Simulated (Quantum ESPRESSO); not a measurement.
**Band-structure run, with input and output: TaTiCN**

System: TaTiCN (R3m, 4 atoms in the cell).
Method: Kohn-Sham DFT of a periodic cell, r2SCAN, SG15 PBE 1.2, no spin polarisation (Quantum ESPRESSO 7.5).

The structure derives from a Materials Project entry.

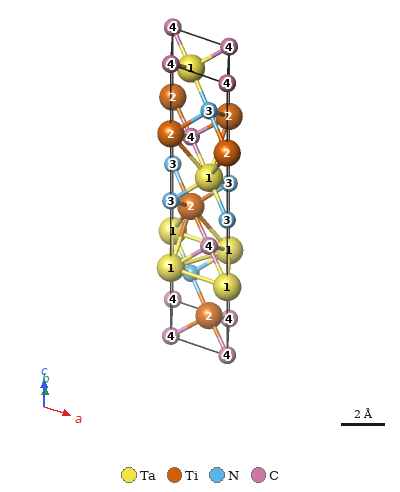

The structure as given in the input (ball-and-stick view of the cell 3 times as large as that of the calculation, set on its symmetry axes, seen at an oblique angle; atoms are numbered from 1 in the order of the input). An atom can appear more than once, as a periodic image.

The input
```
&CONTROL
  calculation = 'scf'
  prefix = 'pwscf'
  outdir = './tmp'
  pseudo_dir = './pseudo'
  tprnfor = .true.
  tstress = .true.
  disk_io = 'low'
/
&SYSTEM
  ibrav = 0
  celldm(1) = 8
  nat = 4
  ntyp = 4
  ecutwfc = 88
  nbnd = 33
  input_dft = 'r2scan'
  occupations = 'smearing'
  smearing = 'fd'
  degauss = 0.00367493
  nosym = .true.
/
&ELECTRONS
  conv_thr = 1d-08
  electron_maxstep = 120
  mixing_beta = 0.5
/
ATOMIC_SPECIES
Ta   180.9479 Ta_ONCV_PBE-1.2.upf
Ti    47.8670 Ti_ONCV_PBE-1.2.upf
N     14.0070 N_ONCV_PBE-1.2.upf
C     12.0110 C_ONCV_PBE-1.2.upf
CELL_PARAMETERS alat
  0.3653277904204   0.2109220981418   1.2011019970567
 -0.3653277904204   0.2109220981418   1.2011019970567
  0.0000000000000  -0.4218441962837   1.2011019970567
ATOMIC_POSITIONS crystal
Ta     0.7469410000    0.7469410000    0.7469410000
Ti     0.2543920000    0.2543920000    0.2543920000
N      0.5007100000    0.5007100000    0.5007100000
C      0.9979560000    0.9979560000    0.9979560000
K_POINTS automatic
6 6 6 0 0 0
```

File bands.in
```
&CONTROL
  calculation = 'bands'
  prefix = 'pwscf'
  outdir = './tmp'
  pseudo_dir = './pseudo'
  disk_io = 'low'
  verbosity = 'high'
/
&SYSTEM
  ibrav = 0
  celldm(1) = 8
  nat = 4
  ntyp = 4
  ecutwfc = 88
  nbnd = 33
  input_dft = 'r2scan'
  occupations = 'smearing'
  smearing = 'fd'
  degauss = 0.00367493
  nosym = .true.
/
&ELECTRONS
  conv_thr = 1d-08
  electron_maxstep = 120
  mixing_beta = 0.5
  diago_full_acc = .true.
  startingwfc = 'random'
/
ATOMIC_SPECIES
Ta   180.9479 Ta_ONCV_PBE-1.2.upf
Ti    47.8670 Ti_ONCV_PBE-1.2.upf
N     14.0070 N_ONCV_PBE-1.2.upf
C     12.0110 C_ONCV_PBE-1.2.upf
CELL_PARAMETERS alat
  0.3653277904204   0.2109220981418   1.2011019970567
 -0.3653277904204   0.2109220981418   1.2011019970567
  0.0000000000000  -0.4218441962837   1.2011019970567
ATOMIC_POSITIONS crystal
Ta     0.7469410000    0.7469410000    0.7469410000
Ti     0.2543920000    0.2543920000    0.2543920000
N      0.5007100000    0.5007100000    0.5007100000
C      0.9979560000    0.9979560000    0.9979560000
K_POINTS crystal
60
 0.0000000000  0.0000000000  0.0000000000 1
 0.0625000000  0.0000000000  0.0000000000 1
 0.1250000000  0.0000000000  0.0000000000 1
 0.1875000000  0.0000000000  0.0000000000 1
 0.2500000000  0.0000000000  0.0000000000 1
 0.3125000000  0.0000000000  0.0000000000 1
 0.3750000000  0.0000000000  0.0000000000 1
 0.4375000000  0.0000000000  0.0000000000 1
 0.5000000000  0.0000000000  0.0000000000 1
 0.5000000000  0.0374450495 -0.0374450495 1
 0.5000000000  0.0748900989 -0.0748900989 1
 0.5000000000  0.1123351484 -0.1123351484 1
 0.5000000000  0.1497801979 -0.1497801979 1
 0.5000000000  0.1872252473 -0.1872252473 1
 0.8127747527  0.5000000000  0.1872252473 1
 0.7780220024  0.5000000000  0.2219779976 1
 0.7432692521  0.5000000000  0.2567307479 1
 0.7085165018  0.5000000000  0.2914834982 1
 0.6737637515  0.5000000000  0.3262362485 1
 0.6390110012  0.5000000000  0.3609889988 1
 0.6042582509  0.5000000000  0.3957417491 1
 0.5695055006  0.5000000000  0.4304944994 1
 0.5347527503  0.5000000000  0.4652472497 1
 0.5000000000  0.5000000000  0.5000000000 1
 0.3750000000  0.3750000000  0.3750000000 1
 0.2500000000  0.2500000000  0.2500000000 1
 0.1250000000  0.1250000000  0.1250000000 1
 0.0000000000  0.0000000000  0.0000000000 1
 0.0312375112  0.0000000000 -0.0312375112 1
 0.0624750225  0.0000000000 -0.0624750225 1
 0.0937125337  0.0000000000 -0.0937125337 1
 0.1249500450  0.0000000000 -0.1249500450 1
 0.1561875562  0.0000000000 -0.1561875562 1
 0.1874250675  0.0000000000 -0.1874250675 1
 0.2186625787  0.0000000000 -0.2186625787 1
 0.2499000899  0.0000000000 -0.2499000899 1
 0.2811376012  0.0000000000 -0.2811376012 1
 0.3123751124  0.0000000000 -0.3123751124 1
 0.3436126237  0.0000000000 -0.3436126237 1
 0.6563873763  0.3436126237  0.0000000000 1
 0.6251099011  0.3748900989  0.0000000000 1
 0.5938324258  0.4061675742  0.0000000000 1
 0.5625549505  0.4374450495  0.0000000000 1
 0.5312774753  0.4687225247  0.0000000000 1
 0.5000000000  0.5000000000  0.0000000000 1
 0.6563873763  0.6563873763  0.1872252473 1
 0.6407486387  0.6407486387  0.2185027226 1
 0.6251099011  0.6251099011  0.2497801979 1
 0.6094711634  0.6094711634  0.2810576731 1
 0.5938324258  0.5938324258  0.3123351484 1
 0.5781936882  0.5781936882  0.3436126237 1
 0.5625549505  0.5625549505  0.3748900989 1
 0.5469162129  0.5469162129  0.4061675742 1
 0.5312774753  0.5312774753  0.4374450495 1
 0.5156387376  0.5156387376  0.4687225247 1
 0.5000000000  0.5000000000  0.5000000000 1
 0.5000000000  0.0000000000  0.0000000000 1
 0.6042582509  0.1145375412  0.1145375412 1
 0.7085165018  0.2290750824  0.2290750824 1
 0.8127747527  0.3436126237  0.3436126237 1
```

Run on 2 threads of Arm Neoverse V1, 24 GiB of memory available, shared host.

Run as:
```bash
OMP_NUM_THREADS=1 mpirun -n 2 pw.x -nk 2 -in pw.in > pw.out
OMP_NUM_THREADS=1 mpirun -n 2 pw.x -nk 2 -in bands.in > bands.out
```

The program's output
```
This program is part of the open-source Quantum ESPRESSO suite
     for quantum simulation of materials; please cite
         "P. Giannozzi et al., J. Phys.:Condens. Matter 21 395502 (2009);
         "P. Giannozzi et al., J. Phys.:Condens. Matter 29 465901 (2017);
         "P. Giannozzi et al., J. Chem. Phys. 152 154105 (2020);
          URL
     in publications or presentations arising from this work. More details at

     IMPORTANT: XC functional enforced from input :
     Exchange-correlation= R2SCAN
                           (   0   0   0   0   0 497 498)
     Any further DFT definition will be discarded
     Please, verify this is what you really want

     K-points division:     npool     =       2
     Subspace diagonalization in iterative solution of the eigenvalue problem:
     a serial algorithm will be used

     G-vector sticks info
     --------------------
     sticks:   dense  smooth     PW     G-vecs:    dense   smooth      PW
     Sum        1603    1603    489                31719    31719    5461

     Using Slab Decomposition

     bravais-lattice index     =            0
     lattice parameter (alat)  =       8.0000  a.u.
     unit-cell volume          =     284.3190 (a.u.)^3
     number of atoms/cell      =            4
     number of atomic types    =            4
     number of electrons       =        48.00
     number of Kohn-Sham states=           33
     kinetic-energy cutoff     =      88.0000  Ry
     charge density cutoff     =     352.0000  Ry
     scf convergence threshold =      1.0E-08
     mixing beta               =       0.5000
     number of iterations used =            8  plain     mixing
     Exchange-correlation= R2SCAN
                           (   0   0   0   0   0 497 498)

     celldm(1)=   8.000000  celldm(2)=   0.000000  celldm(3)=   0.000000
     celldm(4)=   0.000000  celldm(5)=   0.000000  celldm(6)=   0.000000

     crystal axes: (cart. coord. in units of alat)
               a(1) = (   0.365328   0.210922   1.201102 )
               a(2) = (  -0.365328   0.210922   1.201102 )
               a(3) = (   0.000000  -0.421844   1.201102 )

     reciprocal axes: (cart. coord. in units 2 pi/alat)
               b(1) = (  1.368634  0.790181  0.277523 )
               b(2) = ( -1.368634  0.790181  0.277523 )
               b(3) = (  0.000000 -1.580362  0.277523 )

     PseudoPot. # 1 for Ta read from file:
     Ta_ONCV_PBE-1.2.upf
     Pseudo is Norm-conserving, Zval = 27.0
     Generated using ONCVPSP code by D. R. Hamann
     Using radial grid of  602 points,  8 beta functions with:
                l(1) =   0
                l(2) =   0
                l(3) =   1
                l(4) =   1
                l(5) =   2
                l(6) =   2
                l(7) =   3
                l(8) =   3

     PseudoPot. # 2 for Ti read from file:
     Ti_ONCV_PBE-1.2.upf
     Pseudo is Norm-conserving, Zval = 12.0
     Generated using ONCVPSP code by D. R. Hamann
     Using radial grid of  602 points,  6 beta functions with:
                l(1) =   0
                l(2) =   0
                l(3) =   1
                l(4) =   1
                l(5) =   2
                l(6) =   2

     PseudoPot. # 3 for N  read from file:
     N_ONCV_PBE-1.2.upf
     Pseudo is Norm-conserving, Zval =  5.0
     Generated using ONCVPSP code by D. R. Hamann
     Using radial grid of  602 points,  4 beta functions with:
                l(1) =   0
                l(2) =   0
                l(3) =   1
                l(4) =   1

     PseudoPot. # 4 for C  read from file:
     C_ONCV_PBE-1.2.upf
     Pseudo is Norm-conserving, Zval =  4.0
     Generated using ONCVPSP code by D. R. Hamann
     Using radial grid of  602 points,  4 beta functions with:
                l(1) =   0
                l(2) =   0
                l(3) =   1
                l(4) =   1

     atomic species   valence    mass     pseudopotential
     Ta               27.00   180.94790     Ta( 1.00)
     Ti               12.00    47.86700     Ti( 1.00)
     N                 5.00    14.00700     N ( 1.00)
     C                 4.00    12.01100     C ( 1.00)

     No symmetry found

   Cartesian axes

     site n.     atom                  positions (alat units)
         1        Ta     tau(   1) = (  -0.0000000  -0.0000000   2.6914570  )
         2        Ti     tau(   2) = (   0.0000000  -0.0000000   0.9166522  )
         3        N      tau(   3) = (  -0.0000000  -0.0000000   1.8042113  )
         4        C      tau(   4) = (  -0.0000000  -0.0000000   3.5959408  )

     number of k points=   112  Fermi-Dirac smearing, width (Ry)=  0.0037

     Number of k-points >= 100: set verbosity='high' to print them.

     Dense  grid:    31719 G-vectors     FFT dimensions: (  64,  64,  64)

     WARNING: libxc functional with ID  497 depends
      on external parameters: check the user_guide of
      QE if you need to modify them or to check their
      default values.

     WARNING: libxc functional with ID  498 depends
      on external parameters: check the user_guide of
      QE if you need to modify them or to check their
      default values.

     Initial potential from superposition of free atoms

     starting charge      47.7913, renormalised to      48.0000
     Starting wfcs are random

     Self-consistent Calculation

     iteration #  1     ecut=    88.00 Ry     beta= 0.50
     Davidson diagonalization with overlap
     ethr =  1.00E-02,  avg # of iterations = 11.3

     total energy              =    -641.77745284 Ry
     estimated scf accuracy    <      72.86600068 Ry

     iteration #  2     ecut=    88.00 Ry     beta= 0.50
     Davidson diagonalization with overlap
     ethr =  1.00E-02,  avg # of iterations =  1.9

     total energy              =    -642.09749687 Ry
     estimated scf accuracy    <      22.25328646 Ry

     iteration #  3     ecut=    88.00 Ry     beta= 0.50
     Davidson diagonalization with overlap
     ethr =  1.00E-02,  avg # of iterations =  2.0

     total energy              =    -642.18750724 Ry
     estimated scf accuracy    <       5.69358355 Ry

     iteration #  4     ecut=    88.00 Ry     beta= 0.50
     Davidson diagonalization with overlap
     ethr =  1.00E-02,  avg # of iterations =  1.0

     total energy              =    -642.39211824 Ry
     estimated scf accuracy    <       0.48715152 Ry

     iteration #  5     ecut=    88.00 Ry     beta= 0.50
     Davidson diagonalization with overlap
     ethr =  1.01E-03,  avg # of iterations =  2.0

     total energy              =    -642.43702274 Ry
     estimated scf accuracy    <       0.17685001 Ry

     iteration #  6     ecut=    88.00 Ry     beta= 0.50
     Davidson diagonalization with overlap
     ethr =  3.68E-04,  avg # of iterations =  1.3

     total energy              =    -642.44529690 Ry
     estimated scf accuracy    <       0.01342628 Ry

     iteration #  7     ecut=    88.00 Ry     beta= 0.50
     Davidson diagonalization with overlap
     ethr =  2.80E-05,  avg # of iterations =  3.8

     total energy              =    -642.44584067 Ry
     estimated scf accuracy    <       0.01116788 Ry

     iteration #  8     ecut=    88.00 Ry     beta= 0.50
     Davidson diagonalization with overlap
     ethr =  2.33E-05,  avg # of iterations =  1.0

     total energy              =    -642.44589517 Ry
     estimated scf accuracy    <       0.00249469 Ry

     iteration #  9     ecut=    88.00 Ry     beta= 0.50
     Davidson diagonalization with overlap
     ethr =  5.20E-06,  avg # of iterations =  1.4

     total energy              =    -642.44598266 Ry
     estimated scf accuracy    <       0.00010389 Ry

     iteration # 10     ecut=    88.00 Ry     beta= 0.50
     Davidson diagonalization with overlap
     ethr =  2.16E-07,  avg # of iterations =  1.8

     total energy              =    -642.44598869 Ry
     estimated scf accuracy    <       0.00000166 Ry

     iteration # 11     ecut=    88.00 Ry     beta= 0.50
     Davidson diagonalization with overlap
     ethr =  3.45E-09,  avg # of iterations =  2.3

     total energy              =    -642.44598894 Ry
     estimated scf accuracy    <       0.00000050 Ry

     iteration # 12     ecut=    88.00 Ry     beta= 0.50
     Davidson diagonalization with overlap
     ethr =  1.05E-09,  avg # of iterations =  1.2

     total energy              =    -642.44598895 Ry
     estimated scf accuracy    <       0.00000024 Ry

     iteration # 13     ecut=    88.00 Ry     beta= 0.50
     Davidson diagonalization with overlap
     ethr =  4.98E-10,  avg # of iterations =  1.0

     total energy              =    -642.44598895 Ry
     estimated scf accuracy    <       0.00000002 Ry

     iteration # 14     ecut=    88.00 Ry     beta= 0.50
     Davidson diagonalization with overlap
     ethr =  3.95E-11,  avg # of iterations =  2.1

     End of self-consistent calculation

     Number of k-points >= 100: set verbosity='high' to print the bands.

     the Fermi energy is    22.8112 ev

!    total energy              =    -642.44598896 Ry
     estimated scf accuracy    <          1.9E-09 Ry
     smearing contrib. (-TS)   =      -0.00080358 Ry
     internal energy E=F+TS    =    -642.44518538 Ry

     The total energy is F=E-TS. E is the sum of the following terms:
     one-electron contribution =    -218.15564792 Ry
     hartree contribution      =     151.97422078 Ry
     xc contribution           =     -62.54268431 Ry
     ewald contribution        =    -513.72107392 Ry

     convergence has been achieved in  14 iterations

     Forces acting on atoms (cartesian axes, Ry/au):

     atom    1 type  1   force =     0.00000172   -0.00000519    0.00156470
     atom    2 type  2   force =    -0.00000042    0.00000172   -0.00272602
     atom    3 type  3   force =    -0.00000069    0.00000173   -0.00733932
     atom    4 type  4   force =    -0.00000061    0.00000173    0.00850065

     Total force =     0.011662     Total SCF correction =     0.000116

     Computing stress (Cartesian axis) and pressure

          total   stress  (Ry/bohr**3)                   (kbar)     P=      -92.61
  -0.00063330  -0.00000000   0.00000000          -93.16       -0.00        0.00
  -0.00000000  -0.00063330  -0.00000000           -0.00      -93.16       -0.00
   0.00000000  -0.00000000  -0.00062206            0.00       -0.00      -91.51

=------------------------------------------------------------------------------=
   JOB DONE.
=------------------------------------------------------------------------------=
```

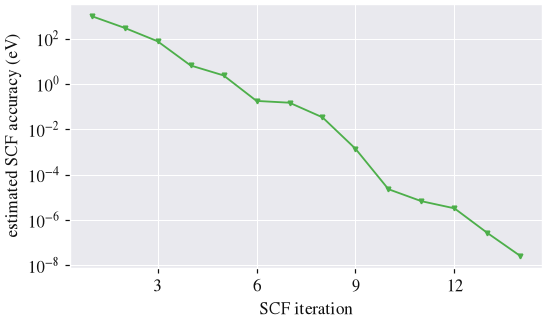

Convergence of the self-consistent field: estimated SCF accuracy against the iteration. The field takes 14 iterations in all.

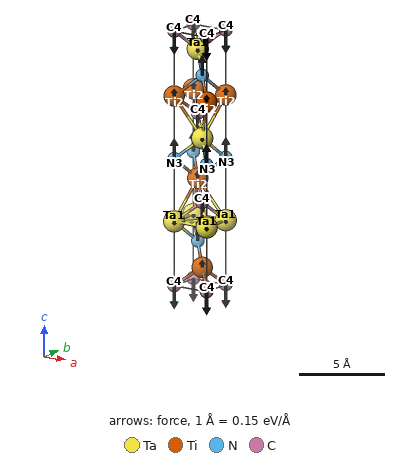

Forces on the atoms as black arrows (ball-and-stick view of the cell 3 times as large as that of the calculation, set on its symmetry axes, seen slightly off an axis; atoms are numbered from 1 in the order of the input). The largest act on C4 (0.22 eV/Å); N3 (0.19 eV/Å); Ti2 (0.07 eV/Å). The geometry is not a stationary point of this energy.

Key numbers

| quantity | value |
| --- | --- |
| outcome | converged |
| space group (tolerance 0.01 Å) | R3m (160) |
| electrons treated | 48 |
| free energy | −8740.9230 eV |
| Fermi energy | 22.811 eV |
| gap on the k-point mesh | none (metallic) |
| pressure | −9.26 GPa |
| largest force (length of the vector) | 0.219 eV/Å |
| wall time | 25 min (CPU time 50 min) |
| peak memory | 0.52 GiB |

Notes

Further notes kept with the run: potentials made for another functional. Points of doubt noted for this run: coarse mesh; potentials made for another functional. Spin–orbit coupling is left out, which matters for Ta. The cell is under a tension of 9.3 GPa at this level, so it is not at its equilibrium volume.
